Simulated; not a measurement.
# BOF (triplet): wB97M-V, B2PLYP over vertical spin and charge gaps, def2-QZVPP

Aim: run BOF (triplet) with these functionals over vertical spin and charge gaps, and hold them against the top wave-function level at the same points.

Program: an electronic-structure code, Gaussian basis. Level of theory: def2-QZVPP, all electrons in the functionals, frozen cores in the correlation of double hybrids and RPA. These are calculated values, not measurements.

Plan: wB97M-V, B2PLYP, at charge 0, triplet; charge 0, singlet; charge 0, quintet; charge 1, doublet; charge 1, quartet.

2 further runs of the same task are left out: 2 set aside as unsound or not needed.

## Step 1: The geometry

The geometry is a PBE0/def2-TZVP stationary point (not a proven minimum).

3 atoms, charge 0, spin multiplicity 3.

Atoms are counted from 1 here; the program's logs count them from 0.

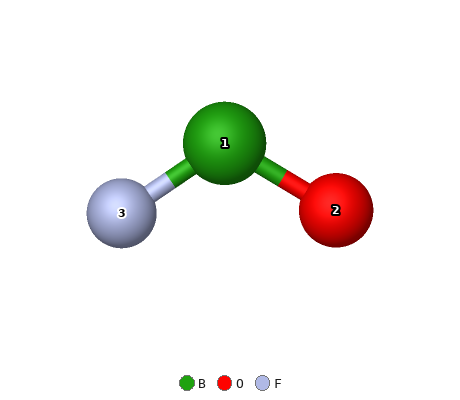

The geometry (boron green, oxygen red, fluorine light blue); atoms are numbered from 1 in the order of the file.

No dispersion term is added; wB97M-V holds VV10 nonlocal correlation.

The geometry shown and the zero of energy belong to the point charge 0, triplet. The yardstick, UCCSD(T), and other wave-function levels (R restricted, U unrestricted, valence and pair active spaces) come from earlier runs.

## Step 2: wB97M-V, charge 0, triplet

File in.yaml:

```yaml
crystal:
  periodic: [false, false, false]
  atoms:
    - {symbol: B, position_ang: [0.000000, -0.551074, 0.049105]}
    - {symbol: O, position_ang: [0.000000, 0.175594, 1.211243]}
    - {symbol: F, position_ang: [0.000000, 0.165712, -1.047985]}
basis:
  gaussian: {orbitals: "def2-QZVPP.json"}
magnetization: {spin_polarized: true, initial_magnetization: 2}
hamiltonian: {xc: {name: wB97M-V}}
output: {orbitals: {seedname: orbitals}}
```

Command:

```sh
dft run in.yaml --threads 1 --pin off --events-out ev --progress --plain --max-ram 2393MiB
```

The program printed:

```text
Functional definition: wB97M-V
  name "wB97M-V"
  cite "Mardirossian & Head-Gordon, J. Chem. Phys. 144, 214110 (2016) doi:10.1063/1.4952647"
  cite "Becke, J. Chem. Phys. 107, 8554 (1997) doi:10.1063/1.475007"
  cite "Vydrov & Van Voorhis, J. Chem. Phys. 133, 244103 (2010) doi:10.1063/1.3521275"
  # Of w^i u^j: cxij and so on, Table III.
  parameter omega = 0.3/bohr
  parameter cx = 0.15
  parameter cx01 = 1.007
  parameter cx10 = 0.259
  parameter css00 = 0.443
  parameter css04 = -1.437
  parameter css10 = -4.535
  parameter css20 = -3.390
  parameter css43 = 4.278
  parameter cos00 = 1.000
  parameter cos10 = 1.358
  parameter cos20 = 2.924
  parameter cos21 = -8.812
  parameter cos60 = -1.390
  parameter cos61 = 9.142
  parameter b = 6.0
  parameter c = 0.01
  gx(w, u) = 1 - cx + cx01*u + cx10*w
  gss(w, u) = css00 + css04*u^4 + css10*w + css20*w^2 + css43*w^4*u^3
  gos(w, u) = cos00 + cos10*w + (cos20 + cos21*u)*w^2 + (cos60 + cos61*u)*w^6
  exchange = spin_sum(e_x_unif_sr(omega)*gx(b97_w, b97_u_x)) + cx*exact_x_sr(omega) + exact_x_lr(omega)
  correlation = spin_sum(e_c_pw_mod_same_spin*gss(b97_w, b97_u_same))
      + integral(e_c_pw_mod_opposite_spin*gos(b97_w_opposite, b97_u_opposite)) + vv10(b, c)
558 factors; their error is unknown
128 factors; integrals over basis functions are off by at most 1.2e-5 eV
mean field evaluation 1: about -5437.3088 eV, gradient 2.2e1 eV
mean field evaluation 2: about -5437.8141 eV, gradient 2.2e1 eV
mean field evaluation 4: about -5439.2982 eV, gradient 7.9e-1 eV
mean field evaluation 8: about -5439.3141 eV, gradient 1.4e-1 eV
mean field evaluation 16: about -5439.3149 eV, gradient 4.7e-4 eV
mean field -5439.31491666 eV, -199.8911362871 hartree, gradient 1.7e-5 eV, S^2 2.003057; 1 other end points of the search recorded, 0 dependent functions left out
reference -5439.31495245 eV, -199.8911376023 hartree; 12, 10 occupied and 159, 161 virtual orbitals, 558 factors
Total energy: -5439.31495245 eV, -199.8911376023 hartree
```

Run time: 21 s. Hardware: 1 thread of Arm Neoverse V2, shared host; peak memory 0.43 GiB.

From the report: ⟨S²⟩ of the determinant 2.003 (pure triplet: 2.00).

## Step 3: wB97M-V, charge 0, singlet

in.yaml: that of step 2 with these lines changed.

```diff
@@ -8,3 +8,3 @@
   gaussian: {orbitals: "def2-QZVPP.json"}
-magnetization: {spin_polarized: true, initial_magnetization: 2}
+magnetization: {spin_polarized: true, initial_magnetization: 0}
 hamiltonian: {xc: {name: wB97M-V}}
```

Same command.

The program printed:

```text
Functional definition: wB97M-V
  name "wB97M-V"
  cite "Mardirossian & Head-Gordon, J. Chem. Phys. 144, 214110 (2016) doi:10.1063/1.4952647"
  cite "Becke, J. Chem. Phys. 107, 8554 (1997) doi:10.1063/1.475007"
  cite "Vydrov & Van Voorhis, J. Chem. Phys. 133, 244103 (2010) doi:10.1063/1.3521275"
  # Of w^i u^j: cxij and so on, Table III.
  parameter omega = 0.3/bohr
  parameter cx = 0.15
  parameter cx01 = 1.007
  parameter cx10 = 0.259
  parameter css00 = 0.443
  parameter css04 = -1.437
  parameter css10 = -4.535
  parameter css20 = -3.390
  parameter css43 = 4.278
  parameter cos00 = 1.000
  parameter cos10 = 1.358
  parameter cos20 = 2.924
  parameter cos21 = -8.812
  parameter cos60 = -1.390
  parameter cos61 = 9.142
  parameter b = 6.0
  parameter c = 0.01
  gx(w, u) = 1 - cx + cx01*u + cx10*w
  gss(w, u) = css00 + css04*u^4 + css10*w + css20*w^2 + css43*w^4*u^3
  gos(w, u) = cos00 + cos10*w + (cos20 + cos21*u)*w^2 + (cos60 + cos61*u)*w^6
  exchange = spin_sum(e_x_unif_sr(omega)*gx(b97_w, b97_u_x)) + cx*exact_x_sr(omega) + exact_x_lr(omega)
  correlation = spin_sum(e_c_pw_mod_same_spin*gss(b97_w, b97_u_same))
      + integral(e_c_pw_mod_opposite_spin*gos(b97_w_opposite, b97_u_opposite)) + vv10(b, c)
558 factors; their error is unknown
128 factors; integrals over basis functions are off by at most 1.2e-5 eV
mean field evaluation 1: about -5433.2583 eV, gradient 4.4e1 eV
mean field evaluation 2: about -5406.7016 eV, gradient 9.3e1 eV
mean field evaluation 4: about -5440.8001 eV, gradient 5.4e0 eV
mean field evaluation 8: about -5440.8826 eV, gradient 1.8e-1 eV
mean field evaluation 16: about -5440.8841 eV, gradient 4.2e-4 eV
mean field -5440.88407261 eV, -199.9488017049 hartree, gradient 1.1e-5 eV, S^2 0.000000; 1 other end points of the search recorded, 0 dependent functions left out
reference -5440.88411587 eV, -199.9488032947 hartree; 11, 11 occupied and 160, 160 virtual orbitals, 558 factors
Total energy: -5440.88411587 eV, -199.9488032947 hartree
```

It took 21 s on 1 thread of Arm Neoverse V2, shared host; peak memory 0.43 GiB.

From the report: ⟨S²⟩ of the determinant 0.000 (pure singlet: 0.00).

From charge 0, triplet: -151.4 kJ/mol.

## Step 4: wB97M-V, charge 0, quintet

in.yaml: that of step 3 with these lines changed.

```diff
@@ -8,3 +8,3 @@
   gaussian: {orbitals: "def2-QZVPP.json"}
-magnetization: {spin_polarized: true, initial_magnetization: 0}
+magnetization: {spin_polarized: true, initial_magnetization: 4}
 hamiltonian: {xc: {name: wB97M-V}}
```

The command is unchanged.

The program printed:

```text
Functional definition: wB97M-V
  name "wB97M-V"
  cite "Mardirossian & Head-Gordon, J. Chem. Phys. 144, 214110 (2016) doi:10.1063/1.4952647"
  cite "Becke, J. Chem. Phys. 107, 8554 (1997) doi:10.1063/1.475007"
  cite "Vydrov & Van Voorhis, J. Chem. Phys. 133, 244103 (2010) doi:10.1063/1.3521275"
  # Of w^i u^j: cxij and so on, Table III.
  parameter omega = 0.3/bohr
  parameter cx = 0.15
  parameter cx01 = 1.007
  parameter cx10 = 0.259
  parameter css00 = 0.443
  parameter css04 = -1.437
  parameter css10 = -4.535
  parameter css20 = -3.390
  parameter css43 = 4.278
  parameter cos00 = 1.000
  parameter cos10 = 1.358
  parameter cos20 = 2.924
  parameter cos21 = -8.812
  parameter cos60 = -1.390
  parameter cos61 = 9.142
  parameter b = 6.0
  parameter c = 0.01
  gx(w, u) = 1 - cx + cx01*u + cx10*w
  gss(w, u) = css00 + css04*u^4 + css10*w + css20*w^2 + css43*w^4*u^3
  gos(w, u) = cos00 + cos10*w + (cos20 + cos21*u)*w^2 + (cos60 + cos61*u)*w^6
  exchange = spin_sum(e_x_unif_sr(omega)*gx(b97_w, b97_u_x)) + cx*exact_x_sr(omega) + exact_x_lr(omega)
  correlation = spin_sum(e_c_pw_mod_same_spin*gss(b97_w, b97_u_same))
      + integral(e_c_pw_mod_opposite_spin*gos(b97_w_opposite, b97_u_opposite)) + vv10(b, c)
558 factors; their error is unknown
128 factors; integrals over basis functions are off by at most 1.2e-5 eV
mean field evaluation 1: about -5429.9104 eV, gradient 1.6e1 eV
mean field evaluation 2: about -5430.0233 eV, gradient 1.9e1 eV
mean field evaluation 4: about -5431.3455 eV, gradient 1.7e0 eV
mean field evaluation 8: about -5431.3848 eV, gradient 1.7e-1 eV
mean field evaluation 16: about -5431.3855 eV, gradient 1.4e-3 eV
mean field -5431.38553694 eV, -199.5997369571 hartree, gradient 4.7e-5 eV, S^2 6.005665; 0 other end points of the search recorded, 0 dependent functions left out
reference -5431.38557839 eV, -199.5997384804 hartree; 13, 9 occupied and 158, 162 virtual orbitals, 558 factors
Total energy: -5431.38557839 eV, -199.5997384804 hartree
```

Run time: 11 s. Hardware: 1 thread of Arm Neoverse V2, shared host; peak memory 0.34 GiB.

From the report: ⟨S²⟩ of the determinant 6.006 (pure quintet: 6.00).

From charge 0, triplet: +765.1 kJ/mol.

## Step 5: wB97M-V, charge 1, doublet

in.yaml: that of step 4 with these lines changed.

```diff
@@ -8,3 +8,4 @@
   gaussian: {orbitals: "def2-QZVPP.json"}
-magnetization: {spin_polarized: true, initial_magnetization: 4}
+total_charge: 1
+magnetization: {spin_polarized: true, initial_magnetization: 1}
 hamiltonian: {xc: {name: wB97M-V}}
```

Launched as before.

The program printed:

```text
Functional definition: wB97M-V
  name "wB97M-V"
  cite "Mardirossian & Head-Gordon, J. Chem. Phys. 144, 214110 (2016) doi:10.1063/1.4952647"
  cite "Becke, J. Chem. Phys. 107, 8554 (1997) doi:10.1063/1.475007"
  cite "Vydrov & Van Voorhis, J. Chem. Phys. 133, 244103 (2010) doi:10.1063/1.3521275"
  # Of w^i u^j: cxij and so on, Table III.
  parameter omega = 0.3/bohr
  parameter cx = 0.15
  parameter cx01 = 1.007
  parameter cx10 = 0.259
  parameter css00 = 0.443
  parameter css04 = -1.437
  parameter css10 = -4.535
  parameter css20 = -3.390
  parameter css43 = 4.278
  parameter cos00 = 1.000
  parameter cos10 = 1.358
  parameter cos20 = 2.924
  parameter cos21 = -8.812
  parameter cos60 = -1.390
  parameter cos61 = 9.142
  parameter b = 6.0
  parameter c = 0.01
  gx(w, u) = 1 - cx + cx01*u + cx10*w
  gss(w, u) = css00 + css04*u^4 + css10*w + css20*w^2 + css43*w^4*u^3
  gos(w, u) = cos00 + cos10*w + (cos20 + cos21*u)*w^2 + (cos60 + cos61*u)*w^6
  exchange = spin_sum(e_x_unif_sr(omega)*gx(b97_w, b97_u_x)) + cx*exact_x_sr(omega) + exact_x_lr(omega)
  correlation = spin_sum(e_c_pw_mod_same_spin*gss(b97_w, b97_u_same))
      + integral(e_c_pw_mod_opposite_spin*gos(b97_w_opposite, b97_u_opposite)) + vv10(b, c)
558 factors; their error is unknown
128 factors; integrals over basis functions are off by at most 1.2e-5 eV
mean field evaluation 1: about -5420.2889 eV, gradient 5.5e1 eV
mean field evaluation 2: about -5411.8215 eV, gradient 7.8e1 eV
mean field evaluation 4: about -5429.1563 eV, gradient 3.6e0 eV
mean field evaluation 8: about -5429.1989 eV, gradient 1.1e-1 eV
mean field evaluation 16: about -5429.1995 eV, gradient 3.7e-3 eV
mean field evaluation 32: about -5429.1995 eV, gradient 2.0e-5 eV
mean field -5429.19952922 eV, -199.5194026553 hartree, gradient 2.0e-5 eV, S^2 0.756329; 1 other end points of the search recorded, 0 dependent functions left out
reference -5429.19955760 eV, -199.5194036981 hartree; 11, 10 occupied and 160, 161 virtual orbitals, 558 factors
Total energy: -5429.19955760 eV, -199.5194036981 hartree
```

It took 20 s on 1 thread of Arm Neoverse V2, shared host; peak memory 0.44 GiB.

From the report: ⟨S²⟩ of the determinant 0.756 (pure doublet: 0.75).

From charge 0, triplet: +976.0 kJ/mol.

## Step 6: wB97M-V, charge 1, quartet

in.yaml: that of step 5 with these lines changed.

```diff
@@ -9,3 +9,3 @@
 total_charge: 1
-magnetization: {spin_polarized: true, initial_magnetization: 1}
+magnetization: {spin_polarized: true, initial_magnetization: 3}
 hamiltonian: {xc: {name: wB97M-V}}
```

Launched as before.

The program printed:

```text
Functional definition: wB97M-V
  name "wB97M-V"
  cite "Mardirossian & Head-Gordon, J. Chem. Phys. 144, 214110 (2016) doi:10.1063/1.4952647"
  cite "Becke, J. Chem. Phys. 107, 8554 (1997) doi:10.1063/1.475007"
  cite "Vydrov & Van Voorhis, J. Chem. Phys. 133, 244103 (2010) doi:10.1063/1.3521275"
  # Of w^i u^j: cxij and so on, Table III.
  parameter omega = 0.3/bohr
  parameter cx = 0.15
  parameter cx01 = 1.007
  parameter cx10 = 0.259
  parameter css00 = 0.443
  parameter css04 = -1.437
  parameter css10 = -4.535
  parameter css20 = -3.390
  parameter css43 = 4.278
  parameter cos00 = 1.000
  parameter cos10 = 1.358
  parameter cos20 = 2.924
  parameter cos21 = -8.812
  parameter cos60 = -1.390
  parameter cos61 = 9.142
  parameter b = 6.0
  parameter c = 0.01
  gx(w, u) = 1 - cx + cx01*u + cx10*w
  gss(w, u) = css00 + css04*u^4 + css10*w + css20*w^2 + css43*w^4*u^3
  gos(w, u) = cos00 + cos10*w + (cos20 + cos21*u)*w^2 + (cos60 + cos61*u)*w^6
  exchange = spin_sum(e_x_unif_sr(omega)*gx(b97_w, b97_u_x)) + cx*exact_x_sr(omega) + exact_x_lr(omega)
  correlation = spin_sum(e_c_pw_mod_same_spin*gss(b97_w, b97_u_same))
      + integral(e_c_pw_mod_opposite_spin*gos(b97_w_opposite, b97_u_opposite)) + vv10(b, c)
558 factors; their error is unknown
128 factors; integrals over basis functions are off by at most 1.2e-5 eV
mean field evaluation 1: about -5418.8825 eV, gradient 4.8e1 eV
mean field evaluation 2: about -5397.1634 eV, gradient 9.4e1 eV
mean field evaluation 4: about -5425.3737 eV, gradient 2.8e0 eV
mean field evaluation 8: about -5425.4232 eV, gradient 8.2e-2 eV
mean field evaluation 16: about -5425.4228 eV, gradient 3.5e-3 eV
mean field -5425.42277821 eV, -199.3806096155 hartree, gradient 2.0e-5 eV, S^2 3.755864; 0 other end points of the search recorded, 0 dependent functions left out
reference -5425.42281035 eV, -199.3806107967 hartree; 12, 9 occupied and 159, 162 virtual orbitals, 558 factors
Total energy: -5425.42281035 eV, -199.3806107967 hartree
```

Run time: 9 s. Hardware: 1 thread of Arm Neoverse V2, shared host; peak memory 0.33 GiB.

From the report: ⟨S²⟩ of the determinant 3.756 (pure quartet: 3.75).

From charge 0, triplet: +1340.4 kJ/mol.

(Part 1 of 2 ends here.)
